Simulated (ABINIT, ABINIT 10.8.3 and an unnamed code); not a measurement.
## Do two plane-wave codes agree on NaI (Fm-3m)?

Aim: repeat a many-body step on NaI (Fm-3m) in a second program.

Calculated with ABINIT 10.8.3 and the unnamed code; PBE and many-body steps on it, plane waves.

## (1) Starting point

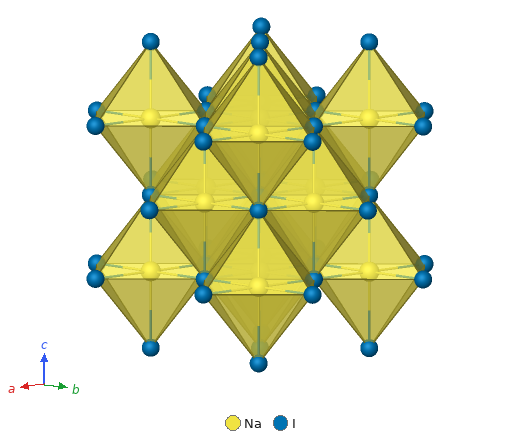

The starting structure, seen from a free direction (sodium yellow, iodine blue). This picture shows the conventional cell, with its axes. Some periodic images of atoms are drawn too.

The cell and positions come from the Crystallography Open Database and are kept as given unless a step says otherwise. Spin-orbit coupling is left out unless a step names it.

## (2) Empty states on the mesh, 4×4×4 mesh, 177 bands

This step: ABINIT 10.8.3; DFT, PBE, plane waves, norm-conserving pseudopotentials.

The sums over transitions need many empty states on a uniform mesh; this step solves for them.

File run.abi:

```
acell 3*1.0 Angstrom
rprim 
  0.000000000000 3.236400000000 3.236400000000
  3.236400000000 -0.000000000000 3.236400000000
  3.236400000000 3.236400000000 -0.000000000000
ntypat 2
znucl 11 53
natom 2
typat 1 2
xred 
  0.000000000000 0.000000000000 0.000000000000
  0.500000000000 0.500000000000 0.500000000000
pp_dirpath "pseudos"
pseudos "Na.upf, I.upf"
ecut 38
ngkpt 4 4 4
nshiftk 1
shiftk 0 0 0
kptopt 1
chksymbreak 0
iscf -2
irdden 1
istwfk *1
nband 177
nbdbuf 16
tolwfr 1e-09
nstep 60
prtvol 0
indata_prefix "in"
outdata_prefix "out"
tmpdata_prefix "tmp"
```

The run is started by

```console
OMP_NUM_THREADS=1 mpirun -n 4 abinit run.abi > log
```

Numbers of over 12 decimals in the logs are rounded to 6 here.

The program printed:

```text
.Version 10.8.3 of ABINIT. v10.8.2 released Aug 2026.

 Symmetries : space group Fm -3 m (#225); Bravais cF (face-center cubic)
[... echo of the input left out ...]
== DATASET  1 ==================================================================
-   mpi_nproc: 4, omp_nthreads: 1 (-1 if OMP is not activated)

--- !DatasetInfo
iteration_state: {dtset: 1, }
dimensions: {natom: 2, nkpt: 8, mband: 177, nsppol: 1, nspinor: 1, nspden: 1, mpw: 5124, }
cutoff_energies: {ecut:  38.0, pawecutdg:  -1.0, }
[...]
3.38638    3.38638    3.51961    3.52078    3.52078    3.52078    3.52119    3.52119
   3.57221    3.57221    3.57221    3.57275    3.76161    3.76161    3.76163    3.89881
   3.90273
 prteigrs : prtvol=0 or 1, do not print more k-points.

== END DATASET(S) ==============================================================
================================================================================

 -outvars: echo values of variables after computation  --------
            nband         177
             nkpt           8
          spgroup         225
 [... the other variables as echoed above ...]

 Calculation completed.
```

Elapsed: 2.4 min, on 4 MPI ranks of Arm Neoverse N1, shared host; peak memory 0.43 GiB.

Numbers from this step:

```yaml
gap: 3.639 eV
k_of_the_valence_top: 0, 0, 0
k_of_the_conduction_bottom: 0, 0, 0
least_direct_gap: 3.639 eV
k_points_computed: 8
lowest_point_of_the_top_converged_band_above_the_valence_top: 92.0409 eV
```

On this mesh the gap is 3.639 eV.

The density comes from a self-consistent run that is not shown.

## (3) Screening, 4×4×4 mesh, 70 bands, screening to 114.3 eV

The RPA dielectric matrix is built and inverted for each q.

This step: RPA screening on PBE, plane waves, norm-conserving pseudopotentials.

Edit run.abi of step 2 so:

```diff
@@ -20,10 +20,11 @@
 chksymbreak 0
-iscf -2
-irdden 1
 istwfk *1
-nband 177
-nbdbuf 16
-tolwfr 1e-09
-nstep 60
-prtvol 0
+occopt 1
+irdwfk 1
+optdriver 3
+nband 70
+ecuteps 4.2
+inclvkb 2
+awtr 1
+symchi 1
 indata_prefix "in"
```

The program printed:

```text
.Version 10.8.3 of ABINIT. v10.8.2 released Aug 2026.

 Symmetries : space group Fm -3 m (#225); Bravais cF (face-center cubic)
[... echo of the input left out ...]
== DATASET  1 ==================================================================
-   mpi_nproc: 4, omp_nthreads: 1 (-1 if OMP is not activated)

--- !DatasetInfo
iteration_state: {dtset: 1, }
dimensions: {natom: 2, nkpt: 8, mband: 70, nsppol: 1, nspinor: 1, nspden: 1, mpw: 5124, }
cutoff_energies: {ecut:  38.0, pawecutdg:  -1.0, }
electrons: {nelect:   1.60000000E+01, charge:   0.00000000E+00, occopt:   1.00000000E+00, tsmear:   1.00000000E-02, }

 SCREENING: Calculation of the susceptibility and dielectric matrices

 Based on a program developped by R.W. Godby, V. Olevano, G. Onida, and L. Reining.
 Incorporated in ABINIT by V. Olevano, G.-M. Rignanese, and M. Torrent.
.Using double precision arithmetic ; gwpc =  8

[... cell and pseudopotentials left out ...]
--------------------------------------------------------------------------------

 ==== K-mesh for the wavefunctions ====
 Number of points in the irreducible wedge :     8
[... list of points left out ...]
 Together with 48 symmetry operations and time-reversal symmetry
 yields    64 points in the full Brillouin Zone.

 ==== Q-mesh for the screening function ====
 Number of points in the irreducible wedge :     8
[... list of points left out ...]
 Together with 48 symmetry operations and time-reversal symmetry
 yields    64 points in the full Brillouin Zone.

 setmesh: FFT mesh size selected  =    32x   32x   32
          total number of points  =        32768

 vcoul_init : cutoff-mode = AUXILIARY_FUNCTION
 q-points for optical limit:   1
     1)      0.000010    0.000020    0.000030

- screening: taking advantage of time-reversal symmetry
- Maximum band index for partially occupied states nbvw = 8
- Remaining bands to be divided among processors   nbcw = 62
- Number of bands treated by each node ~15

 Number of electrons calculated from density =   16.0000; Expected =   16.0000
 average of density, n =  0.034971
 r_s =    1.8970
 omega_plasma =   18.0389 [eV]

 calculating chi0 at frequencies [eV] :
  1    0.000000E+00    0.000000E+00
  2    0.000000E+00    1.803886E+01

--------------------------------------------------------------------------------
  q-point number  1        q = ( 0.000000, 0.000000, 0.000000) [r.l.u.]
--------------------------------------------------------------------------------
[... chi0 elements left out ...]
 For q-point:  0.000010 0.000020 0.000030
  dielectric constant =   3.2336
  dielectric constant without local fields =   3.9319

  Average fulfillment of the sum rule on Im[epsilon] for q-point    1 :     57.56  [%]
[... wings left out ...]
  q-point number  2        q = ( 0.250000, 0.000000, 0.000000) [r.l.u.]
--------------------------------------------------------------------------------
[... chi0 elements left out ...]
  Average fulfillment of the sum rule on Im[epsilon] for q-point    2 :     68.53  [%]

 [... 6 further q-points ...]
```

Run time: 33 s. Hardware: 4 MPI ranks; peak memory 0.84 GiB; 2.2 min of CPU time.

This step gave:

```
ε∞ with local fields, on this mesh, along the program's q direction : 3.234
the same without local fields                                       : 3.932
plasma frequency                                                    : 18.04 eV
plane waves in the screening matrix                                 : 169
```

Local fields lower ε∞ by 18 %.

## (4) ABINIT, norm-conserving, Godby-Needs plasmon pole

The self-energy is evaluated for the states that the input lists, and the levels follow from it, in one-shot runs by the linearised quasiparticle equation.

This step: G0W0 on PBE, plane waves, norm-conserving pseudopotentials.

Edit run.abi of step 3 so:

```diff
@@ -23,8 +23,15 @@
 irdwfk 1
-optdriver 3
+optdriver 4
 nband 70
+gwcalctyp 0
+ecutsigx 38
+symsigma 1
+nkptgw 1
+kptgw 
+  0.0000000000 0.0000000000 0.0000000000
+bdgw 
+  6 12
 ecuteps 4.2
-inclvkb 2
-awtr 1
-symchi 1
+irdscr 1
+ppmodel 1
 indata_prefix "in"
```

The program printed:

```text
.Version 10.8.3 of ABINIT. v10.8.2 released Aug 2026.

 Symmetries : space group Fm -3 m (#225); Bravais cF (face-center cubic)
[... echo of the input left out ...]
== DATASET  1 ==================================================================
-   mpi_nproc: 4, omp_nthreads: 1 (-1 if OMP is not activated)

--- !DatasetInfo
iteration_state: {dtset: 1, }
dimensions: {natom: 2, nkpt: 8, mband: 70, nsppol: 1, nspinor: 1, nspden: 1, mpw: 5124, }
cutoff_energies: {ecut:  38.0, pawecutdg:  -1.0, }
electrons: {nelect:   1.60000000E+01, charge:   0.00000000E+00, occopt:   1.00000000E+00, tsmear:   1.00000000E-02, }

 SIGMA: Calculation of the GW corrections

 Based on a program developped by R.W. Godby, V. Olevano, G. Onida, and L. Reining.
 Incorporated in ABINIT by V. Olevano, G.-M. Rignanese, and M. Torrent.
.Using double precision arithmetic ; gwpc =  8

[... cell and pseudopotentials left out ...]
--------------------------------------------------------------------------------

 ==== K-mesh for the wavefunctions ====
 Number of points in the irreducible wedge :     8
[... list of points left out ...]
 Together with 48 symmetry operations and time-reversal symmetry
 yields    64 points in the full Brillouin Zone.

 ==== Q-mesh for screening function ====
 Number of points in the irreducible wedge :     8
[... list of points left out ...]
 Together with 48 symmetry operations and time-reversal symmetry
 yields    64 points in the full Brillouin Zone.

 vcoul_init : cutoff-mode = AUXILIARY_FUNCTION
 q-points for optical limit:   1
     1)      0.000010    0.000020    0.000030
 setmesh: FFT mesh size selected  =    50x   50x   50
          total number of points  =       125000

 Number of electrons calculated from density =   16.0000; Expected =   16.0000
 average of density, n =  0.034971
 r_s =    1.8970
 omega_plasma =   18.0389 [eV]

 === KS Band Gaps ===
  >>>> For spin  1
   Minimum direct gap =   3.6392 [eV], located at k-point      :   0.0000  0.0000  0.0000
   Fundamental gap    =   3.6392 [eV], Top of valence bands at :   0.0000  0.0000  0.0000
                                       Bottom of conduction at :   0.0000  0.0000  0.0000
 SIGMA fundamental parameters:
 PLASMON POLE MODEL  1
 number of plane-waves for SigmaX                 5065
 number of plane-waves for SigmaC and W            169
 number of plane-waves for wavefunctions          5065
 number of bands                                    70
 number of independent spin polarizations            1
 number of spinorial components                      1
 number of k-points in IBZ                           8
 number of q-points in IBZ                           8
 number of symmetry operations                      48
 number of k-points in BZ                           64
 number of q-points in BZ                           64
 number of frequencies for dSigma/dE                 9
 frequency step for dSigma/dE [eV]                0.25
 number of omega for Sigma on real axis              0
 max omega for Sigma on real axis  [eV]           0.00
 zcut for avoiding poles [eV]                     0.10

 EPSILON^-1 parameters (SCR file):
 dimension of the eps^-1 matrix on file            169
 dimension of the eps^-1 matrix used               169
 number of plane-waves for wavefunctions          5065
 number of bands                                    70
 number of q-points in IBZ                           8
 number of frequencies                               2
 number of real frequencies                          1
 number of imag frequencies                          1

 matrix elements of self-energy operator (all in [eV])

 Perturbative Calculation

--- !SelfEnergy_ee
iteration_state: {dtset: 1, }
kpoint     : [   0.000,    0.000,    0.000, ]
spin       : 1
KS_gap     :    3.639
QP_gap     :    5.427
Delta_QP_KS:    1.788
data: !SigmaeeData |
     Band     E0 <VxcDFT>   SigX SigC(E0)      Z dSigC/dE  Sig(E)    E-E0       E
        6   0.107 -11.384 -14.313   1.540   0.803  -0.245 -12.499  -1.116  -1.008
        7   0.107 -11.384 -14.313   1.540   0.803  -0.245 -12.499  -1.116  -1.008
        8   0.107 -11.384 -14.313   1.540   0.803  -0.245 -12.499  -1.116  -1.008
        9   3.746  -7.312  -3.615  -2.896   0.840  -0.190  -6.640   0.672   4.418
       10   8.073  -7.141  -3.086  -3.173   0.829  -0.207  -6.410   0.731   8.804
       11   8.073  -7.141  -3.086  -3.173   0.829  -0.207  -6.410   0.731   8.804
       12   8.073  -7.141  -3.086  -3.173   0.829  -0.207  -6.410   0.731   8.804

== END DATASET(S) ==============================================================
================================================================================

 -outvars: echo values of variables after computation  --------
           etotal      0.0000000000E+00
            nband          70
             nkpt           8
          spgroup         225
 [... the other variables as echoed above ...]

 Calculation completed.
```

Elapsed: 7.4 s, on 4 MPI ranks; peak memory 0.71 GiB; 29 s of CPU time.

This step gave:

```
G0W0 gap on the points computed              : 5.426 eV
starting gap on the mesh                     : 3.639 eV
k of the valence top                         : 0, 0, 0
k of the conduction bottom                   : 0, 0, 0
Z at the valence top                         : 0.803
Z at the conduction bottom                   : 0.84
least direct G0W0 gap on the computed points : 5.426 eV
```

The gap on the mesh goes from 3.64 eV to 5.43 eV, a correction of +1.79 eV.

## (5) Screening, 4×4×4 mesh, 70 bands, screening to 114.3 eV

This step: RPA screening on PBE, plane waves, norm-conserving pseudopotentials.

Edit run.abi of step 4 so:

```diff
@@ -23,15 +23,14 @@
 irdwfk 1
-optdriver 4
+optdriver 3
 nband 70
-gwcalctyp 0
-ecutsigx 38
-symsigma 1
-nkptgw 1
-kptgw 
-  0.0000000000 0.0000000000 0.0000000000
-bdgw 
-  6 12
 ecuteps 4.2
-irdscr 1
-ppmodel 1
+inclvkb 2
+awtr 1
+symchi 1
+gwcalctyp 2
+nfreqre 16
+freqremax 40 eV
+nfreqim 8
+spmeth 1
+nomegasf 120
 indata_prefix "in"
```

The program printed:

```text
.Version 10.8.3 of ABINIT. v10.8.2 released Aug 2026.

 Symmetries : space group Fm -3 m (#225); Bravais cF (face-center cubic)
[... echo of the input left out ...]
== DATASET  1 ==================================================================
-   mpi_nproc: 4, omp_nthreads: 1 (-1 if OMP is not activated)

--- !DatasetInfo
iteration_state: {dtset: 1, }
dimensions: {natom: 2, nkpt: 8, mband: 70, nsppol: 1, nspinor: 1, nspden: 1, mpw: 5124, }
cutoff_energies: {ecut:  38.0, pawecutdg:  -1.0, }
electrons: {nelect:   1.60000000E+01, charge:   0.00000000E+00, occopt:   1.00000000E+00, tsmear:   1.00000000E-02, }

 SCREENING: Calculation of the susceptibility and dielectric matrices

 Based on a program developped by R.W. Godby, V. Olevano, G. Onida, and L. Reining.
 Incorporated in ABINIT by V. Olevano, G.-M. Rignanese, and M. Torrent.
.Using double precision arithmetic ; gwpc =  8

[... cell and pseudopotentials left out ...]
--------------------------------------------------------------------------------

 ==== K-mesh for the wavefunctions ====
 Number of points in the irreducible wedge :     8
[... list of points left out ...]
 Together with 48 symmetry operations and time-reversal symmetry
 yields    64 points in the full Brillouin Zone.

 ==== Q-mesh for the screening function ====
 Number of points in the irreducible wedge :     8
[... list of points left out ...]
 Together with 48 symmetry operations and time-reversal symmetry
 yields    64 points in the full Brillouin Zone.

 setmesh: FFT mesh size selected  =    32x   32x   32
          total number of points  =        32768

 vcoul_init : cutoff-mode = AUXILIARY_FUNCTION
 q-points for optical limit:   1
     1)      0.000010    0.000020    0.000030

- screening: taking advantage of time-reversal symmetry
- Maximum band index for partially occupied states nbvw = 8
- Remaining bands to be divided among processors   nbcw = 62
- Number of bands treated by each node ~15

 Number of electrons calculated from density =   16.0000; Expected =   16.0000
 average of density, n =  0.034971
 r_s =    1.8970
 omega_plasma =   18.0389 [eV]

 calculating chi0 at frequencies [eV] :
  1    0.000000E+00    0.000000E+00
  2    2.666667E+00    0.000000E+00
  3    5.333333E+00    0.000000E+00
[...]
23    0.000000E+00    4.594183E+01
 24    0.000000E+00    6.468659E+01

--------------------------------------------------------------------------------
  q-point number  1        q = ( 0.000000, 0.000000, 0.000000) [r.l.u.]
--------------------------------------------------------------------------------
[... chi0 elements left out ...]
  [... further frequencies ...]

 No. of calculated frequencies >  15, stop printing
 For q-point:  0.000010 0.000020 0.000030
  dielectric constant =   3.2559
  dielectric constant without local fields =   3.9593

  Average fulfillment of the sum rule on Im[epsilon] for q-point    1 :     57.56  [%]
[... wings left out ...]
  q-point number  2        q = ( 0.250000, 0.000000, 0.000000) [r.l.u.]
--------------------------------------------------------------------------------
[... chi0 elements left out ...]
  [... further frequencies ...]

 No. of calculated frequencies >  15, stop printing
  Average fulfillment of the sum rule on Im[epsilon] for q-point    2 :     68.54  [%]

 [... 6 further q-points ...]
```

It took 42 s on 4 MPI ranks; peak memory 1 GiB.

Numbers from this step:

```
ε∞ with local fields, on this mesh, along the program's q direction : 3.256
the same without local fields                                       : 3.959
plasma frequency                                                    : 18.04 eV
plane waves in the screening matrix                                 : 169
```

(Part 1 of 2 ends here.)

[Paths, hosts, dates, memory and timing lines, banners, echoed tables and standing remarks are left out of the program output.]

[Logs are printed without paths, hosts, clocks, repeated set-up lines and the standing remarks that a program may print on its own settings, such as how far it seeks lower states.]

[Runs of the session that timed out or met a known fault of the program may be left out.]

[Hosts, paths, dates, database ids (printed as entryN), source tags and the programs' standing remarks are cut or masked in the printed files.]

[G0W0 gaps are taken among the corrected bands and points alone; a level outside them can change the order at an edge.]

[Where the unnamed code stands beside ABINIT at settings called matched, ABINIT's density can come from a denser mesh and the files from another edition; pairs whose starting gaps differed by over 0.03 eV were left out, so agreement reads better than it is.]
